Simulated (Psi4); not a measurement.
# C2H3N (acetonitrile) at PBE/def2-TZVP

Aim: the vertical ionisation energy of C2H3N (acetonitrile) at PBE/def2-TZVP, from 2 runs. Input form: a QCSchema input.

The calculation is run with Psi4 1.11.

2 further runs of the same task are left out: 2 set aside as unsound or not needed.

**The experiment to reproduce.**

NIST CCCBDB quotes, for the gas: dipole moment 3.92 D.

The runs below are set against these values where they give the same quantity.

## Step 1: Starting point

C2H3N has 6 atoms, charge 0, and is taken as a singlet. As SMILES, `CC#N`. The shape is that of a PBE0-D4/def2-TZVP optimisation.

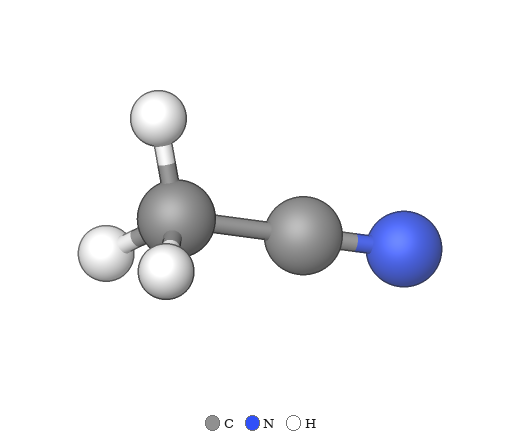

Viewed from a chosen angle; carbon grey, nitrogen blue, hydrogen white.

## Step 2: A single-point energy at PBE/def2-TZVP

c2h3n.json reads:

```json
{
 "schema_name": "qcschema_input",
 "schema_version": 1,
 "molecule": {
  "schema_name": "qcschema_molecule",
  "schema_version": 2,
  "symbols": ["C", "C", "N", "H", "H", "H"],
  "geometry": [-0.53089966, 0.63362517, -0.40491162, 1.04864682, -1.25139554, 0.79988327, 2.30094943, -2.74607442, 1.75496975, 0.219435, 1.1012568, -2.2673501, -2.45101258, -0.08494319, -0.62213563, -0.58711901, 2.34751228, 0.73954432],
  "molecular_charge": 0,
  "molecular_multiplicity": 1,
  "fix_symmetry": "c1"
 },
 "driver": "energy",
 "model": {
  "method": "pbe",
  "basis": "def2-TZVP"
 },
 "keywords": {
  "puream": true,
  "e_convergence": 1e-09,
  "d_convergence": 1e-08,
  "scf_type": "pk",
  "dft_radial_points": 99,
  "dft_spherical_points": 590
 }
}
```

Run with:

```bash
$ psi4 --qcschema c2h3n.json -n 1 --memory 2200MB
```

stdout:

```text
[...]
  Running in c1 symmetry.
[...]
  Nuclear repulsion =   58.755196711164928
[...]
  Multiplicity = 1
[...]
  Nalpha       = 11
  Nbeta        = 11
[...]
    Number of basis functions: 111
[...]
   @RKS iter   1:  -132.26988086729088   -2.50066e-01   7.91933e-03 DIIS/ADIIS
[...]
   @RKS iter  11:  -132.63470872742181   -1.47793e-12   1.48060e-09 DIIS
[...]
    Orbital Energies [Eh]
    ---------------------
    Doubly Occupied:
       1A    -13.976504     2A     -9.934913     3A     -9.920427
       4A     -0.829061     5A     -0.713056     6A     -0.470157
       7A     -0.423156     8A     -0.423155     9A     -0.310966
      10A     -0.297725    11A     -0.297724
[...]
  @RKS Final Energy:  -132.63470872742181
   => Energetics <=
    Nuclear Repulsion Energy =             58.7551967111649276
    One-Electron Energy =                -294.2419683458147119
    Two-Electron Energy =                 121.5010581183022396
    DFT Exchange-Correlation Energy =     -18.6489952110742720
    Empirical Dispersion Energy =           0.0000000000000000
    VV10 Nonlocal Energy =                  0.0000000000000000
    Total Energy =                       -132.6347087274218097
[...]
 Multipole Moments:
 ------------------------------------------------------------------------------------
     Multipole            Electronic (a.u.)      Nuclear  (a.u.)        Total (a.u.)
 ------------------------------------------------------------------------------------
 L = 1.  Multiply by 2.5417464519 to convert [e a0] to [Debye]
 Dipole X            :          1.7982129           -2.6916652           -0.8934522
 Dipole Y            :         -2.1459545            3.2122445            1.0662900
 Dipole Z            :          1.3715934           -2.0530443           -0.6814509
 Magnitude           :                                                    1.5490664
[...]
```

The result, in JSON:

```text
{
 "driver": "energy",
 "model": {
  "method": "pbe",
  "basis": "def2-TZVP"
 },
 "success": true,
 "return_result": -132.6347087274218,
 "properties": {
  "calcinfo_nbasis": 111,
  "calcinfo_nmo": 111,
  "calcinfo_nalpha": 11,
  "calcinfo_nbeta": 11,
  "calcinfo_natom": 6,
  "nuclear_repulsion_energy": 58.75519671116493,
  "return_energy": -132.6347087274218,
  "scf_one_electron_energy": -294.2419683458147,
  "scf_two_electron_energy": 121.50105811830224,
  "scf_xc_energy": -18.648995211074272,
  "scf_dipole_moment": [-0.8934522266974079, 1.0662899638333352, -0.6814509475879604],
  "scf_total_energy": -132.6347087274218,
  "scf_iterations": 11
 }
}
```

It took 25 s on 1 thread of Intel Xeon Platinum 8259CL at 2.50GHz (Skylake/Cascade Lake), shared host; peak memory 0.83 GiB.

## Step 3: The doublet cation

Changes to c2h3n.json since step 2:

```diff
@@ -8,4 +8,4 @@
   "geometry": [-0.53089966, 0.63362517, -0.40491162, 1.04864682, -1.25139554, 0.79988327, 2.30094943, -2.74607442, 1.75496975, 0.219435, 1.1012568, -2.2673501, -2.45101258, -0.08494319, -0.62213563, -0.58711901, 2.34751228, 0.73954432],
-  "molecular_charge": 0,
-  "molecular_multiplicity": 1,
+  "molecular_charge": 1,
+  "molecular_multiplicity": 2,
   "fix_symmetry": "c1"
@@ -18,2 +18,3 @@
  "keywords": {
+  "reference": "uks",
   "puream": true,
@@ -23,3 +24,4 @@
   "dft_radial_points": 99,
-  "dft_spherical_points": 590
+  "dft_spherical_points": 590,
+  "maxiter": 100
  }
```

Run with:

```bash
$ psi4 --qcschema c2h3n.json -n 1 --memory 2200MB
```

stdout:

```text
[...]
  Running in c1 symmetry.
[...]
  Nuclear repulsion =   58.755196711164928
[...]
  Multiplicity = 2
[...]
  Nalpha       = 11
  Nbeta        = 10
[...]
    Number of basis functions: 111
[...]
   @UKS iter   1:  -131.98976292765784    3.00519e-02   6.03065e-03 ADIIS/DIIS
[...]
   @UKS iter  24:  -132.18888829626042    2.95586e-12   6.67036e-09 DIIS
[...]
   @S^2 Observed:                7.519718963E-01
[...]
    Orbital Energies [Eh]
    ---------------------
    Alpha Occupied:
       1A    -14.343663     2A    -10.279753     3A    -10.210190
       4A     -1.198288     5A     -0.998156     6A     -0.755173
       7A     -0.717315     8A     -0.693810     9A     -0.643814
      10A     -0.631704    11A     -0.611909
    Alpha Virtual:
      12A     -0.333645    13A     -0.306241    14A     -0.210275
      15A     -0.142147    16A     -0.134721    17A     -0.126504
      18A     -0.107117    19A     -0.046237    20A     -0.041280
      21A      0.010020    22A      0.017109    23A      0.018956
      24A      0.093859    25A      0.162399    26A      0.168216
[...]
  @UKS Final Energy:  -132.18888829626042
   => Energetics <=
    Nuclear Repulsion Energy =             58.7551967111649276
    One-Electron Energy =                -287.3711117041900707
    Two-Electron Energy =                 114.7429107288652972
    DFT Exchange-Correlation Energy =     -18.3158840321005734
    Empirical Dispersion Energy =           0.0000000000000000
    VV10 Nonlocal Energy =                  0.0000000000000000
    Total Energy =                       -132.1888882962604157
[...]
 Multipole Moments:
 ------------------------------------------------------------------------------------
     Multipole            Electronic (a.u.)      Nuclear  (a.u.)        Total (a.u.)
 ------------------------------------------------------------------------------------
 L = 1.  Multiply by 2.5417464519 to convert [e a0] to [Debye]
 Dipole X            :          1.7961036           -2.6916652           -0.8955616
 Dipole Y            :         -2.1987048            3.2122445            1.0135397
 Dipole Z            :          1.3301188           -2.0530443           -0.7229256
 Magnitude           :                                                    1.5335954
[...]
```

The result, in JSON:

```text
{
 "driver": "energy",
 "model": {
  "method": "pbe",
  "basis": "def2-TZVP"
 },
 "success": true,
 "return_result": -132.18888829626042,
 "properties": {
  "calcinfo_nbasis": 111,
  "calcinfo_nmo": 111,
  "calcinfo_nalpha": 11,
  "calcinfo_nbeta": 10,
  "calcinfo_natom": 6,
  "nuclear_repulsion_energy": 58.75519671116493,
  "return_energy": -132.18888829626042,
  "scf_one_electron_energy": -287.37111170419007,
  "scf_two_electron_energy": 114.7429107288653,
  "scf_xc_energy": -18.315884032100573,
  "scf_dipole_moment": [-0.8955615807927857, 1.0135397452147963, -0.7229255663218848],
  "scf_total_energy": -132.18888829626042,
  "scf_iterations": 24
 }
}
```

Run time: 67 s. Hardware: 1 thread of Intel Xeon Platinum 8259CL at 2.50GHz (Skylake/Cascade Lake), shared host; peak memory 0.83 GiB.

## Step 4: What came out

Level: PBE/def2-TZVP.

| quantity | value |
| --- | --- |
| singlet C2H3N: total energy | -132.63471 Eh |
| singlet C2H3N: dipole moment | 3.94 D |
| singlet C2H3N: HOMO energy | -8.10 eV |
| singlet C2H3N: LUMO energy | -0.19 eV |
| singlet C2H3N: HOMO–LUMO gap | 7.92 eV |
| doublet cation: total energy | -132.18889 Eh |
| doublet cation: HOMO energy (highest over α and β) | -16.39 eV |
| doublet cation: LUMO energy (lowest over α and β) | -16.09 eV |
| doublet cation: ⟨S²⟩ | 0.752 |
| vertical ionisation energy (to the doublet cation) | 12.131 eV |

Removing an electron at fixed nuclei costs 12.13 eV (280 kcal/mol). −ε(HOMO) before ionisation, 8.10 eV, is 4.03 eV below this ionisation energy. At PBE/def2-TZVP: The measured dipole moment is 3.92 D (NIST CCCBDB); the computed value is 0.02 D (0.4 %) too high.
